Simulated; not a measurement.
This input was run:

```
crystal:
  lattice:
    - [3.3085392964, 0.0, 0.0]
    - [0.0, 3.3085392964, 0.0]
    - [0.0, 0.0, 24.8105248568]
  atoms:
    - { symbol: Zr, position: [0.5, 0.5, 0.3068388886] }
    - { symbol: Zr, position: [0.0, 0.0, 0.3873092235] }
    - { symbol: Au, position: [0.5, 0.5, 0.4617632612] }
    - { symbol: Zr, position: [0.0, 0.0, 0.5382003317] }
    - { symbol: Zr, position: [0.5, 0.5, 0.6238669675] }
    - { symbol: Au, position: [0.0, 0.0, 0.6908641078] }
basis:
  ecutwfc: 420
kpoints:
  mp_grid: { grid: [10, 10, 1] }
  band_path:
    path: [[0.5, 0, 0], [0, 0, 0], [0.5, 0.5, 0], [0.5, 0, 0]]
    npoints: 12
hamiltonian:
  xc: pbe
scf:
  occupations: { method: gaussian, width: 0.1 }
  n_extra_bands: 36
output:
  forces: true
  eigenvalues: true
  populations: true
  fatbands: true
magnetization:
  noncollinear: true
  spin_orbit: true
efield:
  axis: 3
  dipole_correction: true
  ramp_width: 0.04
```

Run as:
```bash
dft run input.yaml --threads 2 --pin off --max-ram 5632MiB --backend cpu --events-out ev --progress --plain --runs-dir out
```

What does the potential across the slab give for the work function?

The work function is 4.64 eV at the right face and 3.65 eV at the left. The vacuum level is 0.99 eV higher at the right than at the left, so the slab carries a dipole along its normal; the ramp in the vacuum, at or near the edge of the plot, is the dipole correction that keeps each side flat. The outermost atoms are 9.5 Å apart, which leaves 15.3 Å of vacuum in a cell 24.8 Å high.

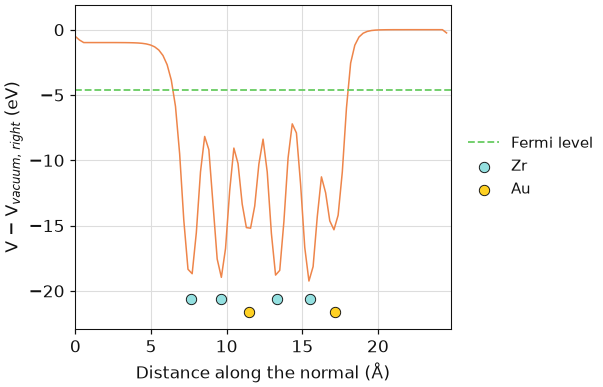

Plane-averaged electrostatic potential energy of an electron across the slab; circles at the bottom mark the heights of the atoms.

Run time: the PBE single point with spin-orbit coupling behind this (6 atoms in its input) took 8.3 min of wall time on 2 threads of Arm Neoverse V1, with a peak memory of 2.3 GiB. The host was shared with other jobs. The program was a development build.
